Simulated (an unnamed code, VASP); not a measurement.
**InSe in two plane-wave programs**

Aim: how closely do two programs agree when they are given the same cell, functional and k mesh?

Main program and level: unnamed code; plane waves, with VASP 6.6.1 beside it; band structure at LDA, band structure at PBE and band structure at LDA, spin-orbit coupling.

## (1) Set-up

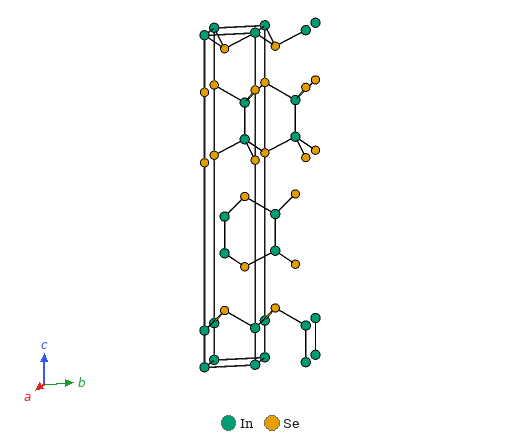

The starting structure, seen slightly off an axis (indium teal, selenium orange). 1×2×1 cells are drawn. This picture shows the conventional cell, with its axes. Bonds to atoms that aren't drawn are left out. Some periodic images of atoms are drawn too.

Coordinates:

```cif
data_structure
_symmetry_space_group_name_H-M 'R3m:H'
_symmetry_Int_Tables_number 160
_cell_length_a 4.0000
_cell_length_b 4.0000
_cell_length_c 24.9500
_cell_angle_alpha 90.000
_cell_angle_beta 90.000
_cell_angle_gamma 120.000
_cell_volume 345.72
loop_
_atom_site_label
_atom_site_type_symbol
_atom_site_symmetry_multiplicity
_atom_site_Wyckoff_symbol
_atom_site_fract_x
_atom_site_fract_y
_atom_site_fract_z
_atom_site_occupancy
In1 In 3 a 0.00000 0.00000 0.11137 1
In2 In 3 a 0.00000 0.00000 0.00084 1
Se1 Se 3 a 0.66667 0.33333 0.16194 1
Se2 Se 3 a 0.33333 0.66667 0.28356 1
```

## (2) the unnamed code: band structure, LDA

The unnamed code runs on its default PAW (the set named soft_2) files.

Levels along a path test the potential and the projectors away from the mesh points.

input.yaml reads:

```yaml
crystal:
  lattice:
    - [2.0, 1.1547005384, 8.3166666667]
    - [-2.0, 1.1547005384, 8.3166666667]
    - [0.0, -2.3094010768, 8.3166666667]
  atoms:
    - { symbol: In, position: [0.888632081, 0.888632081, 0.888632081] }
    - { symbol: In, position: [0.9991623612, 0.9991623612, 0.9991623612] }
    - { symbol: Se, position: [0.1713962895, 0.1713962895, 0.1713962895] }
    - { symbol: Se, position: [0.3831092683, 0.3831092683, 0.3831092683] }
hamiltonian:
  xc: lda
  pseudopotentials: { kind: paw }
kpoints:
  mp_grid: { grid: [6, 6, 6] }
  band_path:
    path:
      - [0.0, 0.0, 0.0]
      - [0.16667, 0.0, 0.0]
      - [0.33333, 0.0, 0.0]
      - [0.5, 0.0, 0.0]
      - [0.5, 0.03989, -0.03989]
      - [0.5, 0.09973, -0.09973]
      - [0.5, 0.15957, -0.15957]
      - [0.78487, 0.5, 0.21513]
      - [0.67805, 0.5, 0.32195]
      - [0.57122, 0.5, 0.42878]
      - [0.5, 0.5, 0.5]
      - [0.33333, 0.33333, 0.33333]
      - [0.16667, 0.16667, 0.16667]
      - [0.0, 0.0, 0.0]
      - [0.0755, 0.0, -0.0755]
      - [0.22651, 0.0, -0.22651]
      - [0.33976, 0.0, -0.33976]
      - [0.62463, 0.37537, 0.0]
      - [0.57122, 0.42878, 0.0]
      - [0.5178, 0.4822, 0.0]
      - [0.5178, 0.5178, 0.01995]
      - [0.57122, 0.57122, 0.07979]
      - [0.62463, 0.62463, 0.13963]
      - [0.66024, 0.66024, 0.17952]
      - [0.60683, 0.60683, 0.28635]
      - [0.55341, 0.55341, 0.39317]
      - [0.5, 0.5, 0.5]
      - [0.57122, 0.0755, 0.0755]
      - [0.67805, 0.18876, 0.18876]
      - [0.82048, 0.33976, 0.33976]
    npoints: 1
scf:
  occupations: { method: gaussian, width: 0.03 }
  n_extra_bands: 8
output:
  forces: true
  stress: true
  eigenvalues: true
```

Command:

```
$ dft run input.yaml --threads 2 --pin off --max-ram 4608MiB --backend cpu --events-out ev --progress --plain --runs-dir out
```

Numbers of over 12 decimals in the logs are rounded to 6 here.

Output:

```text
basis.fft_grid_basis auto: the FFT boxes are laid along the combinations [[1, 0, -1], [0, 1, -1], [0, 0, 1]] of the cell's own vectors, 4.000, 4.000 and 8.631 Å long. The dense box has 27×27×60 points. Along the cell's own vectors, as sized, it would have 60×60×60, 4.94 times as many. Of the 6 symmetry operations that the crystal satisfies within crystal.symmetry.tolerance (time reversal apart; of a slab, those that  [...]
scf.n_extra_bands = 8 over 29 filled bands (N_el = 58.0): the run solves 37 bands
Engine: dft, aarch64-unknown-linux-gnu
Pseudopotentials: kind: paw
Pseudopotential: In, paw, valence charge 13, recommended cutoff 420 eV (normal), In.paw
Pseudopotential: Se, paw, valence charge 16, recommended cutoff 420 eV (normal), Se.paw
Functional definition: SPW92
  exchange = slater_x
  correlation = pw_c
Crystal: 4 atoms, lattice volume = 115.239 Å³
Basis set: ecut = 420 eV, 2283 PW (Γ), FFT grids on a1−a3, a2−a3, a3
Bands: 37, of which v1, the nominal top of the filled ones, is band 29 counted from 1 (28 counted from 0)
Symmetry: 6 space group operations
Space group: R3m (ITA 160), of the structure as read, at distance tolerance 4.9e-5 Å
k-points: 32 of 216 (time reversal used)
Non-local potential: In, projectors of the file, l = 0: 2, l = 1: 2, l = 2: 2, l = 3: 2
Non-local potential: Se, projectors of the file, l = 0: 2, l = 1: 2, l = 2: 3, l = 3: 1
PAW form: soft (Blöchl's): semilocal exchange-correlation on the pseudo side does not see the compensation charge
PAW frozen core: In, regenerated for the run's functional, and the local potential with it (the file was generated under x = pbe(κ = 0.804, μ = 0.219515), c = pbe(β = 0.066725))
PAW frozen core: Se, regenerated for the run's functional, and the local potential with it (the file was generated under x = pbe(κ = 0.804, μ = 0.219515), c = pbe(β = 0.066725))
PAW one-centre angular grid: In, 590 points (default); XC on 64 Gauss nodes
PAW one-centre angular grid: Se, 590 points (default); XC on 64 Gauss nodes
Initial density: superposition of atomic densities (neutral atoms: chi_scale 0, normalization atom), corrected by the library's trained network
Initial wavefunctions: pseudopotential atomic-orbital guess
Functional: x = slater, c = lda
SCF iter   1: F=—  HF=-21682.749693 eV  |F-HF|=—  |Δ(HF+E_count)|=         —  Δρ=6.81e-3  dr2=5.63e-2  ethr=1.77e-3  ⟨swp⟩=6.7  Hψ=5217  notcnv=0  defer=3
preconditioner: auto → Resta (q_TF=auto, 2.433 Å⁻¹)  ε∞=3.1  [insulator: Δε(μ)=0.179 eV  Ē_g=14.674 eV  σ=0.030 eV  W_gap=1.00  n_scr=30 (ndim 8)  ℏωp=21.3 eV  f_vac=0.080  D(μ)=0.00/eV (n_scr^D=0)  ε∞_Penn≈3.1]
SCF iter   2: F=—  HF=-21682.735688 eV  |F-HF|=—  |Δ(HF+E_count)|=   1.40e-2  Δρ=2.82e-3  dr2=5.05e-3  ethr=9.71e-5  ⟨swp⟩=4.0  Hψ=2271  notcnv=0  defer=84
SCF iter   3: F=—  HF=-21682.734635 eV  |F-HF|=—  |Δ(HF+E_count)|=   1.05e-3  Δρ=9.79e-4  dr2=8.90e-4  ethr=8.71e-6  ⟨swp⟩=2.0  Hψ=1420  notcnv=0  defer=84
SCF iter   4: F=—  HF=-21682.734517 eV  |F-HF|=—  |Δ(HF+E_count)|=   1.18e-4  Δρ=2.61e-4  dr2=6.63e-5  ethr=1.53e-6  ⟨swp⟩=1.9  Hψ=1226  notcnv=0  defer=84
SCF iter   5: F=—  HF=-21682.734523 eV  |F-HF|=—  |Δ(HF+E_count)|=   5.56e-6  Δρ=4.78e-5  dr2=2.70e-6  ethr=1.14e-7  ⟨swp⟩=2.0  Hψ=1239  notcnv=0  defer=84
SCF iter   6: F=—  HF=-21682.734524 eV  |F-HF|=—  |Δ(HF+E_count)|=   1.14e-6  Δρ=9.30e-6  dr2=1.35e-7  ethr=4.66e-9  ⟨swp⟩=2.1  Hψ=1359  notcnv=0  defer=84
SCF iter   7: F=-21682.734524 eV  HF=-21682.734524 eV  |F-HF|=1.20e-9  |Δ(HF+E_count)|=   3.97e-8  Δρ=2.84e-6  dr2=1.18e-8  ethr=1.72e-10  ⟨swp⟩=9.1  Hψ=5038  notcnv=0
SCF 1 converged in 7 iterations: F = -21682.734524 eV  dr2 = 1.18e-8
  greatest PAW one-centre occupation: 1.000 electrons in one spin orbital (limit 2), on the Se atom at site 2 (counted from 0), in its partial waves of l = 2
NSCF: frozen V_eff on 30 k-points
SCF converged after 7 iterations
Free energy (F): -21682.734524 eV
Harris-Foulkes:  -21682.734524 eV  (|F-HF|=1.20e-9)
Internal energy: -21682.734524 eV  (E = F + TS)
E sigma→0 (E₀):  -21682.734524 eV
Fermi energy:    7.291875 eV
--- Per-component energies (eV) ---
  E_band       = -925.231077
  E_kinetic    = 725.805220
  E_local      = -7877.528021  (includes V_loc(G=0)·N_el)
  E_nonlocal   = -437.817206
  E_hartree    = 3621.649602
  E_xc         = -633.822543
  E_vxc        = -398.640882  (∫ρ·V_xc dr)
  E_paw        = -11685.176895  (= ΣΔE_a)
  E_vpaw       = -180.353902  (= ΣTr[D̂ρ^β])
  E_aug_tail   = -0.001176  (compensation charges beyond the density's cutoff)
  E_ewald      = -5400.847302
  E_core_change = 5.003797  (= ΣΔE_core)
  E_smearing   = -0.000000  (= −TS)
  E_closure    = -0.000000  (closes the sum)
  Σ components = -21682.734524   (vs F -21682.734524, Δ=0.00e0)
--- Forces (eV/Å), atoms counted from 1 ---
  atom   1  In    -0.00000000    -0.00000000    -0.01127248
  atom   2  In    -0.00000000    -0.00000000     0.01442532
  atom   3  Se     0.00000000     0.00000000     0.02681855
  atom   4  Se     0.00000000     0.00000000    -0.02999247
  max |Σ_I F_I| component: 2.11e-5 eV/Å
--- Stress (GPa, compression-positive) ---
       -0.915677      -0.000000       0.000000
       -0.000000      -0.915677       0.000000
        0.000000       0.000000      -0.942184
  P = ⅓ Tr σ = -0.9245 GPa (-9.245 kbar)
--- Band table (eV; the first three rows and the last of 32) ---
  k-point 0: bands = [... 25 lower, 5.8284, 5.8284, 5.9271, 5.9271, 8.7476, 9.0862, 11.3903, 11.3903, ... 4 higher]
  k-point 1: bands = [... 25 lower, 5.3200, 5.4981, 5.6426, 6.0785, 9.2045, 9.7314, 10.7454, 11.6302, ... 4 higher]
  k-point 2: bands = [... 25 lower, 4.9879, 5.0510, 5.1197, 5.9041, 8.5374, 9.1185, 10.8581, 11.3199, ... 4 higher]
  k-point 31: bands = [... 25 lower, 5.7495, 6.0142, 6.0142, 7.1925, 7.3912, 9.1346, 11.2996, 11.2996, ... 4 higher]
```

It took 16 s on 2 threads of Arm Neoverse N1, shared host; peak memory 0.39 GiB; 32 s of CPU time.

## (3) VASP: band structure, LDA

The same cell, functional (in two slightly different forms), mesh and smearing now go to VASP, with its own data sets and cutoff.

Lines of VASP's logs that name or quote its potential files are left out.

INCAR reads:

```
SYSTEM = InSe
PREC = Accurate
ENCUT = 350
EDIFF = 1E-06
NELM = 100
ISMEAR = 0
SIGMA = 0.03
LREAL = .FALSE.
ALGO = Normal
GGA = CA
NBANDS = 33
LORBIT = 11
LWAVE = .FALSE.
LCHARG = .FALSE.
KPAR = 8
LASPH = .TRUE.
```

POSCAR reads:

```
InSe
1.0
    2.0000000000      1.1547005384      8.3166666667
   -2.0000000000      1.1547005384      8.3166666667
    0.0000000000     -2.3094010768      8.3166666667
In Se
2 2
Direct
    0.8886320810      0.8886320810      0.8886320810
    0.9991623612      0.9991623612      0.9991623612
    0.1713962895      0.1713962895      0.1713962895
    0.3831092683      0.3831092683      0.3831092683
```

KPOINTS reads:

```
Automatic mesh
0
Gamma
6 6 6
0 0 0
```

KPOINTS_OPT reads:

```
Line mode
10
Line-mode
Reciprocal
  0.00000000   0.00000000   0.00000000 GAMMA
  0.50000000   0.00000000   0.00000000 L

  0.50000000   0.00000000   0.00000000 L
  0.50000000   0.17951802  -0.17951802 B1

  0.82048198   0.50000000   0.17951802 B
  0.50000000   0.50000000   0.50000000 Z

  0.50000000   0.50000000   0.50000000 Z
  0.00000000   0.00000000   0.00000000 GAMMA

  0.00000000   0.00000000   0.00000000 GAMMA
  0.33975901   0.00000000  -0.33975901 X

  0.66024099   0.33975901   0.00000000 Q
  0.50000000   0.50000000   0.00000000 F

  0.50000000   0.50000000   0.00000000 F
  0.66024099   0.66024099   0.17951802 P1

  0.66024099   0.66024099   0.17951802 P1
  0.50000000   0.50000000   0.50000000 Z

  0.50000000   0.00000000   0.00000000 L
  0.82048198   0.33975901   0.33975901 P
```

Potentials, in the order of the species: In_d and Se (LDA family, release 64).

Command:

```
$ mpirun -np 8 vasp_std
```

Output:

```text
[banner, memory and clock lines left out]
running    8 mpi-ranks, on    1 nodes
 distrk:  each k-point on    1 cores,    8 groups
 distr:  one band on    1 cores,    1 groups

 POSCAR found type information on POSCAR InSe
 POSCAR found :  2 types and       4 ions
|                                                                             |
|           W    W    AA    RRRRR   N    N  II  N    N   GGGG   !!!           |
|           W    W   A  A   R    R  NN   N  II  NN   N  G    G  !!!           |
|           W    W  A    A  R    R  N N  N  II  N N  N  G       !!!           |
|           W WW W  AAAAAA  RRRRR   N  N N  II  N  N N  G  GGG   !            |
|           WW  WW  A    A  R   R   N   NN  II  N   NN  G    G                |
|           W    W  A    A  R    R  N    N  II  N    N   GGGG   !!!           |
|                                                                             |
|     For optimal performance we recommend to set                             |
|       NCORE = 2 up to number-of-cores-per-socket                            |
|     NCORE specifies how many cores store one orbital (NPAR=cpu/NCORE).      |
|     This setting can greatly improve the performance of VASP for DFT.       |
|     The default, NCORE=1 might be grossly inefficient on modern             |
|     multi-core architectures or massively parallel machines. Do your        |
|     Unfortunately you need to use the default for GW and RPA                |
|     calculations (for HF NCORE is supported but not extensively tested      |
|     yet).                                                                   |
|                                                                             |

 LDA part: xc-table for (Slater(with rela. corr.)+CA(PZ))
 , standard interpolation
 POSCAR, INCAR and KPOINTS ok, starting setup
 FFT: planning ... GRIDC
 FFT: planning ... GRID_SOFT
 FFT: planning ... GRID
 WAVECAR not read
 entering main loop
       N       E                     dE             d eps       ncg     rms          rms(c)
DAV:   1     0.307968827443E+03    0.30797E+03   -0.13126E+04  2136   0.963E+02
DAV:   2     0.181234167042E+02   -0.28985E+03   -0.27574E+03  2200   0.295E+02
DAV:   3    -0.156510552414E+02   -0.33774E+02   -0.33231E+02  2582   0.114E+02
DAV:   4    -0.170847900325E+02   -0.14337E+01   -0.14306E+01  2512   0.246E+01
DAV:   5    -0.171551180956E+02   -0.70328E-01   -0.70319E-01  3288   0.497E+00    0.697E+00
DAV:   6    -0.167030904366E+02    0.45203E+00   -0.63681E-01  3004   0.119E+01    0.427E+00
DAV:   7    -0.166580954446E+02    0.44995E-01   -0.26701E-01  2855   0.311E+00    0.109E+00
DAV:   8    -0.166526129092E+02    0.54825E-02   -0.23538E-02  3277   0.143E+00    0.534E-01
DAV:   9    -0.166518184642E+02    0.79445E-03   -0.39112E-03  2798   0.372E-01    0.140E-01
DAV:  10    -0.166518359874E+02   -0.17523E-04   -0.21546E-04  2911   0.868E-02    0.742E-02
DAV:  11    -0.166518501118E+02   -0.14124E-04   -0.43520E-05  2910   0.509E-02    0.183E-02
DAV:  12    -0.166518459462E+02    0.41657E-05   -0.10543E-05  2989   0.275E-02    0.129E-02
DAV:  13    -0.166518465108E+02   -0.56460E-06   -0.18440E-06  2066   0.594E-03
   1 F= -.16651847E+02 E0= -.16651847E+02  d E =-.809987E-09
 Start KPOINTS_OPT (optional k-point list driver)
k-point batch [1-32\90]
       N       E                     dE             ncg
DAV:   1     0.300961433245E+04   -0.18429E+05     2120
DAV:   2    -0.620043487978E+04   -0.92100E+04     2168
DAV:   3    -0.731624981008E+04   -0.11158E+04     2599
DAV:   4    -0.736482894228E+04   -0.48579E+02     2568
DAV:   5    -0.736706328744E+04   -0.22343E+01     3280
DAV:   6    -0.736709229408E+04   -0.29007E-01     2614
DAV:   7    -0.736709440500E+04   -0.21109E-02     3256
DAV:   8    -0.736709442974E+04   -0.24733E-04     2702
DAV:   9    -0.736709443035E+04   -0.61566E-06     1712
[...]
k-point batch [65-90\90]
       N       E                     dE             ncg
DAV:   1     0.824149115980E+04   -0.18110E+05     1716
DAV:   2     0.814616956159E+03   -0.74269E+04     1741
DAV:   3    -0.519132086280E+02   -0.86653E+03     2049
DAV:   4    -0.884941465416E+02   -0.36581E+02     2120
DAV:   5    -0.902997819088E+02   -0.18056E+01     2664
DAV:   6    -0.903271040664E+02   -0.27322E-01     2159
DAV:   7    -0.903284056165E+02   -0.13016E-02     2568
DAV:   8    -0.903284281579E+02   -0.22541E-04     2192
DAV:   9    -0.903284287361E+02   -0.57820E-06     1424
```

OUTCAR, selected parts (step 3):

```text
ion  position               nearest neighbor table
   1  0.889  0.889  0.889-   3 2.63   3 2.63   3 2.63   2 2.76
   2  0.999  0.999  0.999-   4 2.63   4 2.63   4 2.63   1 2.76
   3  0.171  0.171  0.171-   1 2.63   1 2.63   1 2.63
   4  0.383  0.383  0.383-   2 2.63   2 2.63   2 2.63

  LATTYP: Found a trigonal (rhomboedric) cell.
 ALAT       =     8.6313543421
 COS(alpha) =     0.8926178500

 Subroutine GETGRP returns: Found  6 space group operations
 (whereof  6 operations were pure point group operations)

The static configuration has the point symmetry C_3v.

 Found     32 irreducible k-points:

   k-points           NKPTS =     32   k-points in BZ     NKDIM =     32   number of bands    NBANDS=     33

   dimension x,y,z NGX =    54 NGY =   54 NGZ =   54
   dimension x,y,z NGXF=   108 NGYF=  108 NGZF=  108

   ENCUT  =  350.0 eV  25.72 Ry    5.07 a.u.  13.17 13.17 13.17*2*pi/ulx,y,z

   NELECT =      38.0000    total number of electrons

 k-points in reciprocal lattice and weights: Automatic mesh
   0.00000000  0.00000000  0.00000000       0.005
   0.16666667  0.00000000 -0.00000000       0.028
   0.33333333  0.00000000  0.00000000       0.028
   0.50000000  0.00000000  0.00000000       0.014
   0.16666667  0.16666667 -0.00000000       0.028
   0.33333333  0.16666667  0.00000000       0.056
   0.50000000  0.16666667  0.00000000       0.056
  -0.33333333  0.16666667  0.00000000       0.056
  -0.16666667  0.16666667  0.00000000       0.028
[...]
-0.33333333  0.50000000  0.33333333       0.028
   0.50000000  0.50000000  0.50000000       0.005

 average (electrostatic) potential at core
       1 -96.5580       2 -96.5589       3 -60.2261       4 -60.2270

 E-fermi :   4.2376

 k-point     1 :       0.0000    0.0000    0.0000
  band No.  band energies     occupation
    ...
     15       2.4862      2.00000
     16       2.7574      2.00000
     17       2.7574      2.00000
     18       2.8557      2.00000
     19       2.8557      2.00000
     20       5.6842      0.00000
     21       6.0266      0.00000
     22       8.3153      0.00000
     23       8.3153      0.00000
     24       9.3140      0.00000
    ...

 k-point     2 :       0.1667    0.0000   -0.0000
  band No.  band energies     occupation
    ...
     15       1.2767      2.00000
     16       2.2502      2.00000
     17       2.4262      2.00000
     18       2.5703      2.00000
     19       3.0129      2.00000
     20       6.1502      0.00000
     21       6.6650      0.00000
     22       7.6815      0.00000
     23       8.5522      0.00000
     24       8.5653      0.00000
    ...

 k-point     3 :       0.3333    0.0000    0.0000
  band No.  band energies     occupation
    ...
     15       0.1580      2.00000
     16       1.9149      2.00000
     17       1.9871      2.00000
     18       2.0461      2.00000
     19       2.8425      2.00000
     20       5.4683      0.00000
     21       6.0650      0.00000
     22       7.7825      0.00000
     23       8.2481      0.00000
     24       8.7771      0.00000
    ...

  Total       -0.7262138     -0.7262138     -0.7323494     -0.0000000     -0.0000000      0.0000000
  in kB      -10.0966011    -10.0966011    -10.1819045     -0.0000000     -0.0000000      0.0000000
  external PRESSURE =     -10.1250356 kB  Pullay stress =       0.0000000 kB

  energy-cutoff  :      350.00
  volume of cell :      115.24
      direct lattice vectors                 reciprocal lattice vectors
     2.000000000  1.154700538  8.316666667     0.250000000  0.144337567  0.040080160
    -2.000000000  1.154700538  8.316666667    -0.250000000  0.144337567  0.040080160
     0.000000000 -2.309401077  8.316666667     0.000000000 -0.288675135  0.040080160

 POSITION                                       TOTAL-FORCE (eV/Angst)
 -----------------------------------------------------------------------------------
      0.00000      0.00000     22.17137         0.000000     -0.000000      0.002630
      0.00000      0.00000     24.92910         0.000000     -0.000000      0.000109
      0.00000      0.00000      4.27634         0.000000     -0.000000     -0.000569
      0.00000      0.00000      9.55858         0.000000      0.000000     -0.002170
 -----------------------------------------------------------------------------------
    total drift:                               -0.000000      0.000000     -0.000041

  FREE ENERGIE OF THE ION-ELECTRON SYSTEM (eV)
  ---------------------------------------------------
  free  energy   TOTEN  =       -16.6518465108 eV

  energy  without entropy=      -16.6518465099  energy(sigma->0) =      -16.65184651

 total charge
# of ion       s       p       d       tot
------------------------------------------
    1        0.875   0.695   9.881  11.452
    2        0.875   0.694   9.881  11.450
    3        1.478   2.330   0.024   3.832
    4        1.478   2.329   0.024   3.831
--------------------------------------------------
tot          4.707   6.048  19.810  30.565

[... 3 further parts left out ...]
```

The run ends at a pressure of -1.01 GPa, with forces up to 0.0026 eV/Å.

(Continued in part 2 of 3.)

[Lines on the potential files, build, host, timing and source positions are cut from VASP's logs without a mark.]

[Logs are printed without paths, hosts, clocks, repeated set-up lines and the standing remarks that a program may print on its own settings, such as how far it seeks lower states.]

[Hosts, paths, dates, database ids (printed as entryN), source tags and the programs' standing remarks are cut or masked in the printed files.]
